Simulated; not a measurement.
**AlGeH5 (singlet): correlated methods under varied settings at distance Al2–H7 = 2.584 Å**

What do other methods and options give for AlGeH5 (singlet) at this geometry, and how long do they take?

Computed with an electronic-structure code, Gaussian basis. Level: the settings change from run to run.

26 further runs of the same task are left out: 1 for a mislabelled method, 18 that didn't finish, 7 set aside as unsound or not needed.

**1. The geometry**

The geometry derives from a PBE0/def2-TZVP stationary point (not a proven minimum). One bond is set to the value named and the two fragments are kept rigid. No spin-orbit coupling is included. The filled d shell of Ge may be among the frozen orbitals whatever the setting's name suggests; the logs give the count.

7 atoms, charge 0, spin multiplicity 1.

Atoms are counted from 1 here; the program's logs count them from 0.

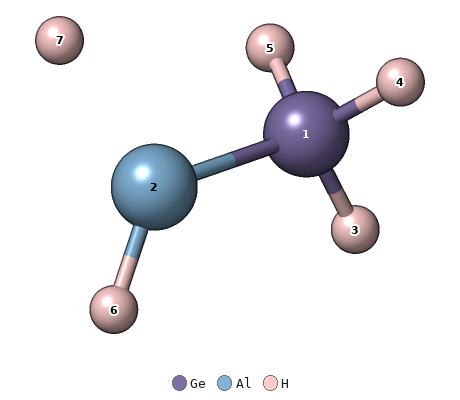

The geometry (germanium purple, aluminium light blue, hydrogen pink); atoms are numbered from 1 in the order of the file.

**2. HF/6-31G**

Contents of in.yaml:

```yaml
crystal:
  periodic: [false, false, false]
  atoms:
    - {symbol: Ge, position_ang: [0.000000, 0.009251, 0.690096]}
    - {symbol: Al, position_ang: [0.000000, 0.009377, -1.788617]}
    - {symbol: H, position_ang: [0.000000, 1.417377, 1.315030]}
    - {symbol: H, position_ang: [1.232737, -0.730399, 1.251167]}
    - {symbol: H, position_ang: [-1.232737, -0.730399, 1.251167]}
    - {symbol: H, position_ang: [0.000000, 1.366527, -2.612646]}
    - {symbol: H, position_ang: [0.000000, -2.240787, -3.058979]}
basis:
  gaussian: {orbitals: 6-31G}
magnetization: {spin_polarized: false}
hamiltonian: {xc: hf}
accuracy: high
output: {forces: true, orbitals: {seedname: orbitals}}
```

The run is started by

```bash
$ dft run in.yaml --threads 1 --pin off --events-out ev --progress --plain --max-ram 2393MiB
```

Output:

```text
Functional definition: HF
  name "HF"
  cite "Fock, Z. Phys. 61, 126 (1930) doi:10.1007/BF01340294"
  parent pbe
  exchange = exact_x
  correlation = 0
1063 factors; integrals over basis functions are off by at most 5.7e-9 eV
mean field evaluation 1: about -63121.0074 eV, gradient 1.2e1 eV
mean field evaluation 2: about -63121.0610 eV, gradient 1.2e1 eV
mean field evaluation 4: about -63122.0154 eV, gradient 1.6e0 eV
mean field evaluation 8: about -63122.0250 eV, gradient 5.8e-2 eV
mean field -63122.02504200 eV, -2319.6916346481 hartree, gradient 5.0e-8 eV, S^2 0.000000; 0 other end points of the search recorded, 0 dependent functions left out
the calculation of the forces begins
reference -63122.02504200 eV, -2319.6916346481 hartree; 25, 25 occupied and 27, 27 virtual orbitals, 1063 factors
Total energy: -63122.02504200 eV, -2319.6916346481 hartree
Atom 0 at     0.000000     0.009251     0.690096 Å, force    -0.000000    -0.341449     0.555148 eV/Å
Atom 1 at     0.000000     0.009377    -1.788617 Å, force    -0.000000    -2.203892    -1.265277 eV/Å
Atom 2 at     0.000000     1.417377     1.315030 Å, force     0.000000     0.037501    -0.168581 eV/Å
Atom 3 at     1.232737    -0.730399     1.251167 Å, force    -0.007988     0.041840    -0.094629 eV/Å
Atom 4 at    -1.232737    -0.730399     1.251167 Å, force     0.007988     0.041840    -0.094629 eV/Å
Atom 5 at     0.000000     1.366527    -2.612646 Å, force     0.000000    -0.043956    -0.297796 eV/Å
Atom 6 at     0.000000    -2.240787    -3.058979 Å, force     0.000000     2.468116     1.365765 eV/Å
Dipole moment:    -0.000000     0.435081     0.212618 e Å
```

Wall time 2 s (1 thread of Arm Neoverse V2, shared host).

**3. CASSCF(4,6)/STO-3G**

Changes to in.yaml since step 2:

```diff
@@ -11,6 +11,4 @@
 basis:
-  gaussian: {orbitals: 6-31G}
-magnetization: {spin_polarized: false}
-hamiltonian: {xc: hf}
-accuracy: high
-output: {forces: true, orbitals: {seedname: orbitals}}
+  gaussian: {orbitals: STO-3G}
+correlation: {active_space: {window: {electrons: 4, orbitals: 6}, states: [{multiplicity: 1, weights: [1, 1, 0.5, 1]}, {multiplicity: 3, weights: [1]}]}}
+output: {forces: true}
```

Launched as before.

Output, shortened:

```text
Functional definition: HF
  name "HF"
  cite "Fock, Z. Phys. 61, 126 (1930) doi:10.1007/BF01340294"
  parent pbe
[...]
473 factors; integrals over basis functions are off by at most 3.3e-8 eV
[...]
mean field -62408.58467484 eV, -2293.4731847424 hartree, gradient 1.4e-6 eV, S^2 0.000000; 0 other end points of the search recorded, 0 dependent functions left out
reference -62408.58467484 eV, -2293.4731847424 hartree; 25, 25 occupied and 7, 7 virtual orbitals, 473 factors
state -62410.83998990 eV, -2293.5560660420 hartree
state -62406.59087874 eV, -2293.3999140872 hartree
state -62403.33289668 eV, -2293.2801854548 hartree
state -62402.99771912 eV, -2293.2678679067 hartree
state -62409.29196264 eV, -2293.4991770895 hartree
[...]
Total energy: -62406.97488861 eV, -2293.4140261895 hartree
Atom 0 at     0.000000     0.009251     0.690096 Å, force    -0.000000    -0.192976     2.531099 eV/Å
Atom 1 at     0.000000     0.009377    -1.788617 Å, force     0.000000     1.191019    -1.173344 eV/Å
Atom 2 at     0.000000     1.417377     1.315030 Å, force    -0.000000    -1.900171    -0.882139 eV/Å
Atom 3 at     1.232737    -0.730399     1.251167 Å, force    -1.698556     1.042006    -0.791832 eV/Å
Atom 4 at    -1.232737    -0.730399     1.251167 Å, force     1.698556     1.042006    -0.791832 eV/Å
Atom 5 at     0.000000     1.366527    -2.612646 Å, force    -0.000000    -1.507378     0.929192 eV/Å
Atom 6 at     0.000000    -2.240787    -3.058979 Å, force     0.000000     0.325494     0.178857 eV/Å
Dipole moment:    -0.000000     0.049188    -0.029825 e Å
```

Wall time 1.9 s (1 thread of Arm Neoverse V2, shared host).

From the report: 225 determinants; active occupations (of the averaged states) 1.84, 1.21, 0.68, 0.23, 0.04, 0.00.

**4. CCSD(T) on UHF/cc-pVDZ**

Changes to in.yaml since step 3:

```diff
@@ -11,4 +11,5 @@
 basis:
-  gaussian: {orbitals: STO-3G}
-correlation: {active_space: {window: {electrons: 4, orbitals: 6}, states: [{multiplicity: 1, weights: [1, 1, 0.5, 1]}, {multiplicity: 3, weights: [1]}]}}
-output: {forces: true}
+  gaussian: {orbitals: cc-pVDZ}
+magnetization: {spin_polarized: true, initial_magnetization: 0}
+correlation: {method: ccsd_t, electrons: outside_noble_gas}
+scf: {lower_state_search: off}
```

The command is unchanged.

Output, shortened:

```text
Functional definition: HF
  name "HF"
  cite "Fock, Z. Phys. 61, 126 (1930) doi:10.1007/BF01340294"
  parent pbe
[...]
721 factors; integrals over basis functions are off by at most 1.0e-3 eV
[...]
mean field -63131.72148995 eV, -2320.0479725380 hartree, gradient 1.9e-6 eV, S^2 0.000000; 0 other end points of the search recorded, 0 dependent functions left out
19 core orbitals not correlated: weight in the atoms' cores, before any rotation towards them, 0.999 or more for the frozen orbitals, at most 0.000 for the correlated occupied ones
reference -63131.72148995 eV, -2320.0479725380 hartree; 6, 6 occupied and 45, 45 virtual orbitals, 721 factors
second order -4.71739055 eV of doubles, -0.00000000 eV of singles
cycle   1  -5.64850225 eV  change   -9.3e-1 eV  update   9.4e-2
[...]
cycle  11  -6.13574511 eV  change    1.3e-6 eV  update   3.1e-6
perturbative correction -0.16169192 eV, -0.0059420684 hartree
Total energy: -63138.01892698 eV, -2320.2793990802 hartree
Checks for a lower state left out: stability, starts, cluster_reference, orbital_swaps, neighbouring_geometries, increment
```

Run time: 2 s. Hardware: 1 thread of Arm Neoverse V2, shared host.

From the report: ⟨S²⟩ of the determinant 0.000 (pure singlet: 0.00); correlation -6.2974 eV; T1 0.022; largest double amplitude 0.21.

**5. CCSD on UHF/def2-mTZVP**

Changes to in.yaml since step 4:

```diff
@@ -11,5 +11,6 @@
 basis:
-  gaussian: {orbitals: cc-pVDZ}
+  gaussian: {orbitals: def2-mTZVP}
 magnetization: {spin_polarized: true, initial_magnetization: 0}
-correlation: {method: ccsd_t, electrons: outside_noble_gas}
+correlation: {method: ccsd, electrons: outside_noble_gas}
 scf: {lower_state_search: off}
+output: {forces: true}
```

Same command.

Output, shortened:

```text
Functional definition: HF
  name "HF"
  cite "Fock, Z. Phys. 61, 126 (1930) doi:10.1007/BF01340294"
  parent pbe
[...]
715 factors; integrals over basis functions are off by at most 7.4e-4 eV
[...]
mean field -63132.60281303 eV, -2320.0803605638 hartree, gradient 2.2e-6 eV, S^2 0.496869; 1 other end points of the search recorded, 0 dependent functions left out
19 core orbitals not correlated: weight in the atoms' cores, before any rotation towards them, 0.999 or more for the frozen orbitals, at most 0.000 for the correlated occupied ones
reference -63132.60281303 eV, -2320.0803605638 hartree; 6, 6 occupied and 48, 48 virtual orbitals, 715 factors
second order -3.45377868 eV of doubles, -0.00000000 eV of singles
cycle   1  -4.14089176 eV  change   -6.9e-1 eV  update   8.6e-2
[...]
cycle  15  -4.88752398 eV  change    8.0e-8 eV  update   1.1e-6
[...]
Total energy: -63137.49033701 eV, -2320.2599737572 hartree
Atom 0 at     0.000000     0.009251     0.690096 Å, force    -0.000000    -0.164638    -0.020450 eV/Å
Atom 1 at     0.000000     0.009377    -1.788617 Å, force     0.000000    -1.679336    -0.935885 eV/Å
Atom 2 at     0.000000     1.417377     1.315030 Å, force    -0.000000     0.260013     0.027331 eV/Å
Atom 3 at     1.232737    -0.730399     1.251167 Å, force     0.198102    -0.104724     0.042949 eV/Å
Atom 4 at    -1.232737    -0.730399     1.251167 Å, force    -0.198102    -0.104724     0.042949 eV/Å
Atom 5 at     0.000000     1.366527    -2.612646 Å, force     0.000000    -0.011123    -0.166007 eV/Å
Atom 6 at     0.000000    -2.240787    -3.058979 Å, force    -0.000000     1.804532     1.009111 eV/Å
Dipole moment:    -0.000000     0.285456     0.107410 e Å
Checks for a lower state left out: starts, cluster_reference, orbital_swaps, neighbouring_geometries, increment
```

It took 9.5 s on 1 thread of Arm Neoverse V2, shared host.

From the report: ⟨S²⟩ of the determinant 0.497 (pure singlet: 0.00); correlation -4.8875 eV; T1 0.074; largest double amplitude 0.24.

**6. CCSD on UHF/6-31G***

Changes to in.yaml since step 5:

```diff
@@ -11,6 +11,6 @@
 basis:
-  gaussian: {orbitals: def2-mTZVP}
+  gaussian: {orbitals: "6-31G*"}
 magnetization: {spin_polarized: true, initial_magnetization: 0}
+hamiltonian: {pseudopotentials: {relativity: scalar}}
 correlation: {method: ccsd, electrons: outside_noble_gas}
-scf: {lower_state_search: off}
 output: {forces: true}
```

Launched as before.

Output, shortened:

```text
Functional definition: HF
  name "HF"
  cite "Fock, Z. Phys. 61, 126 (1930) doi:10.1007/BF01340294"
  parent pbe
[...]
634 factors; integrals over basis functions are off by at most 9.7e-4 eV
[...]
mean field -63608.67626047 eV, -2337.5757370631 hartree, gradient 3.8e-6 eV, S^2 0.496969; 6 other end points of the search recorded, 0 dependent functions left out
determinant -63608.67626047 eV, -2337.5757370631 hartree, with singles and doubles -63613.50962129 eV, -2337.7533597971 hartree
determinant -63606.56287311 eV, -2337.4980715100 hartree, with singles and doubles -63610.90764144 eV, -2337.6577388011 hartree
determinant -63608.43850766 eV, -2337.5669998082 hartree, with singles and doubles -63613.54504183 eV, -2337.7546614779 hartree
determinant -63608.67626047 eV, -2337.5757370631 hartree, with singles and doubles -63613.53984528 eV, -2337.7544705079 hartree
[...]
second order -3.78216353 eV of doubles, -0.00000000 eV of singles
cycle   1  -5.11704296 eV  change    1.4e-6 eV  update   4.9e-6
[...]
cycle   4  -5.11704073 eV  change   -7.3e-7 eV  update   6.6e-7
[...]
Total energy: -63613.55554839 eV, -2337.7550475866 hartree
Relativity: scalar
Atom 0 at     0.000000     0.009251     0.690096 Å, force    -0.000000    -0.138902    -0.071210 eV/Å
Atom 1 at     0.000000     0.009377    -1.788617 Å, force     0.000000    -1.770780    -0.881386 eV/Å
Atom 2 at     0.000000     1.417377     1.315030 Å, force     0.000000     0.243629     0.036929 eV/Å
Atom 3 at     1.232737    -0.730399     1.251167 Å, force     0.181119    -0.100548     0.048283 eV/Å
Atom 4 at    -1.232737    -0.730399     1.251167 Å, force    -0.181119    -0.100548     0.048283 eV/Å
Atom 5 at     0.000000     1.366527    -2.612646 Å, force    -0.000000     0.053362    -0.189903 eV/Å
Atom 6 at     0.000000    -2.240787    -3.058979 Å, force     0.000000     1.813786     1.009005 eV/Å
Dipole moment:    -0.000000     0.250017     0.096116 e Å
```

Run time: 13 s. Hardware: 1 thread of Arm Neoverse V2, shared host.

From the report: ⟨S²⟩ of the determinant 0.000 (pure singlet: 0.00); correlation -5.1170 eV; T1 0.026; largest double amplitude 0.22.

**7. BCCD/STO-3G**

Changes to in.yaml since step 6:

```diff
@@ -11,6 +11,5 @@
 basis:
-  gaussian: {orbitals: "6-31G*"}
+  gaussian: {orbitals: STO-3G}
 magnetization: {spin_polarized: true, initial_magnetization: 0}
-hamiltonian: {pseudopotentials: {relativity: scalar}}
-correlation: {method: ccsd, electrons: outside_noble_gas}
-output: {forces: true}
+hamiltonian: {xc: {name: PBE0}}
+correlation: {method: bccd, electrons: outside_noble_gas, diis_vectors: 1}
```

Launched as before.

Output, shortened:

```text
Functional definition: PBE0
  name "PBE0"
  cite "Adamo & Barone, J. Chem. Phys. 110, 6158 (1999) doi:10.1063/1.478522"
  cite "Perdew, Burke & Ernzerhof, Phys. Rev. Lett. 77, 3865 (1996) doi:10.1103/PhysRevLett.77.3865"
  parent pbe
[...]
335 factors; integrals over basis functions are off by at most 8.0e-5 eV
[...]
mean field -62451.79756305 eV, -2295.0612290934 hartree, gradient 2.7e-6 eV, S^2 0.373203; 3 other end points of the search recorded, 0 dependent functions left out
19 core orbitals not correlated: weight in the atoms' cores, before any rotation towards them, 0.944 or more for the frozen orbitals, at most 0.043 for the correlated occupied ones
reference -62408.62095240 eV, -2293.4745179180 hartree; 6, 6 occupied and 7, 7 virtual orbitals, 335 factors
second order -1.90494349 eV of doubles, -0.23785195 eV of singles
cycle   1  -2.78833578 eV  change   -6.4e-1 eV  update   9.2e-2
[...]
cycle  40  -3.47979939 eV  change    5.5e-6 eV  update   4.3e-6
WARN: these amplitudes may be one of several solutions (largest doubles amplitude 0.39, level shift 0.04 eV)
Total energy: -62412.10075178 eV, -2293.6023981867 hartree
```

Run time: 4.2 s. Hardware: 1 thread of Arm Neoverse V2, shared host.

From the report: ⟨S²⟩ of the determinant 0.373 (pure singlet: 0.00); correlation -3.4798 eV; largest double amplitude 0.39. The report flags that the cluster equations may have other roots.

**8. BCCD(T) on RHF/cc-pVDZ**

Changes to in.yaml since step 7:

```diff
@@ -11,5 +11,5 @@
 basis:
-  gaussian: {orbitals: STO-3G}
-magnetization: {spin_polarized: true, initial_magnetization: 0}
-hamiltonian: {xc: {name: PBE0}}
-correlation: {method: bccd, electrons: outside_noble_gas, diis_vectors: 1}
+  gaussian: {orbitals: cc-pVDZ}
+magnetization: {spin_polarized: false}
+correlation: {method: bccd_t, electrons: outside_noble_gas}
+scf: {lower_state_search: off}
```

Same command.

Output, shortened:

```text
Functional definition: HF
  name "HF"
  cite "Fock, Z. Phys. 61, 126 (1930) doi:10.1007/BF01340294"
  parent pbe
[...]
721 factors; integrals over basis functions are off by at most 1.0e-3 eV
[...]
mean field -63131.72148995 eV, -2320.0479725380 hartree, gradient 9.1e-7 eV, S^2 0.000000; 0 other end points of the search recorded, 0 dependent functions left out
19 core orbitals not correlated: weight in the atoms' cores, before any rotation towards them, 0.999 or more for the frozen orbitals, at most 0.000 for the correlated occupied ones
reference -63131.72148995 eV, -2320.0479725380 hartree; 6, 6 occupied and 45, 45 virtual orbitals, 721 factors
second order -4.71739057 eV of doubles, -0.00000000 eV of singles
cycle   1  -5.67050597 eV  change   -9.5e-1 eV  update   9.4e-2
[...]
cycle  11  -6.12867412 eV  change    1.1e-6 eV  update   3.0e-6
perturbative correction -0.16890139 eV, -0.0062070115 hartree
Total energy: -63138.01906546 eV, -2320.2794041691 hartree
Checks for a lower state left out: stability, starts, cluster_reference, orbital_swaps, neighbouring_geometries, increment
```

It took 1.3 s on 1 thread of Arm Neoverse V2, shared host.

From the report: correlation -6.2976 eV; largest double amplitude 0.20.

**9. MP2 on UHF/cc-pVDZ**

Changes to in.yaml since step 8:

```diff
@@ -12,4 +12,3 @@
   gaussian: {orbitals: cc-pVDZ}
-magnetization: {spin_polarized: false}
-correlation: {method: bccd_t, electrons: outside_noble_gas}
-scf: {lower_state_search: off}
+magnetization: {spin_polarized: true, initial_magnetization: 0}
+correlation: {method: mp2, electrons: outside_noble_gas}
```

Launched as before.

Output, shortened:

```text
Functional definition: HF
  name "HF"
  cite "Fock, Z. Phys. 61, 126 (1930) doi:10.1007/BF01340294"
  parent pbe
[...]
721 factors; integrals over basis functions are off by at most 1.0e-3 eV
[...]
mean field -63131.93673798 eV, -2320.0558827573 hartree, gradient 2.1e-6 eV, S^2 0.484018; 5 other end points of the search recorded, 0 dependent functions left out
19 core orbitals not correlated: weight in the atoms' cores, before any rotation towards them, 0.999 or more for the frozen orbitals, at most 0.000 for the correlated occupied ones
reference -63131.93673798 eV, -2320.0558827573 hartree; 6, 6 occupied and 45, 45 virtual orbitals, 721 factors
second order -4.31446370 eV of doubles, -0.00000000 eV of singles
Total energy: -63136.25120168 eV, -2320.2144363736 hartree
```

Run time: 4.1 s. Hardware: 1 thread of Arm Neoverse V2, shared host.

From the report: ⟨S²⟩ of the determinant 0.484 (pure singlet: 0.00).

**10. BCCD(T) on UHF/6-31G***

Changes to in.yaml since step 9:

```diff
@@ -11,4 +11,4 @@
 basis:
-  gaussian: {orbitals: cc-pVDZ}
+  gaussian: {orbitals: "6-31G*"}
 magnetization: {spin_polarized: true, initial_magnetization: 0}
-correlation: {method: mp2, electrons: outside_noble_gas}
+correlation: {method: bccd_t, electrons: outside_noble_gas}
```

Same command.

Output, shortened:

```text
Functional definition: HF
  name "HF"
  cite "Fock, Z. Phys. 61, 126 (1930) doi:10.1007/BF01340294"
  parent pbe
[...]
635 factors; integrals over basis functions are off by at most 9.7e-4 eV
[...]
mean field -63124.42778991 eV, -2319.7799340055 hartree, gradient 3.2e-6 eV, S^2 0.493053; 6 other end points of the search recorded, 0 dependent functions left out
determinant -63124.42778991 eV, -2319.7799340055 hartree, with singles and doubles -63129.24031058 eV, -2319.9567908778 hartree
determinant -63122.32733856 eV, -2319.7027438419 hartree, with singles and doubles -63126.65038648 eV, -2319.8616129228 hartree
19 core orbitals not correlated: weight in the atoms' cores, before any rotation towards them, 1.000 or more for the frozen orbitals, at most 0.000 for the correlated occupied ones
reference -63124.42778991 eV, -2319.7799340055 hartree; 6, 6 occupied and 39, 39 virtual orbitals, 635 factors
second order -3.39479523 eV of doubles, -0.00000000 eV of singles
cycle   1  -4.96107331 eV  change   -2.6e-1 eV  update   6.4e-2
[...]
cycle  13  -4.85114361 eV  change    1.2e-5 eV  update   9.0e-6
perturbative correction -0.15878532 eV, -0.0058352530 hartree
Total energy: -63129.43771885 eV, -2319.9640454979 hartree
```

It took 8.5 s on 1 thread of Arm Neoverse V2, shared host.

From the report: ⟨S²⟩ of the determinant 0.493 (pure singlet: 0.00); correlation -5.0099 eV; largest double amplitude 0.22.

**11. The runs in one table**

 † marks a result that the program doubts.

| level | correlated | functions | energy (eV) | time |
| --- | --- | --- | --- | --- |
| HF/6-31G |  | 52 | -63122.0250 | 2 s |
| CASSCF(4,6)/STO-3G (mean of several states) |  | 32 | -62406.9749 | 1.9 s |
| CCSD(T) on UHF/cc-pVDZ | outside noble gas | 70 | -63138.0189 | 2 s |
| CCSD on UHF/def2-mTZVP | outside noble gas | 73 | -63137.4903 | 9.5 s |
| CCSD on UHF/6-31G* (relativity set) | outside noble gas | 64 | -63613.5555 | 13 s |
| BCCD/STO-3G (on PBE0 orbitals) † | outside noble gas | 32 | -62412.1008 | 4.2 s |
| BCCD(T) on RHF/cc-pVDZ | outside noble gas | 70 | -63138.0191 | 1.3 s |
| MP2 on UHF/cc-pVDZ | outside noble gas | 70 | -63136.2512 | 4.1 s |
| BCCD(T) on UHF/6-31G* | outside noble gas | 64 | -63129.4377 | 8.5 s |

**12. Summary of results**

| quantity | value |
| --- | --- |
| runs | 9 |
| quickest | BCCD(T) on RHF/cc-pVDZ, 1.3 s |
| slowest | CCSD on UHF/6-31G* (relativity set), 13 s |

Total energies in different bases, with other cores or another treatment of relativity can't be set against each other. CCSD on UHF/6-31G* (relativity set) took 9 times as long as BCCD(T) on RHF/cc-pVDZ; the jobs differ in more than the method.
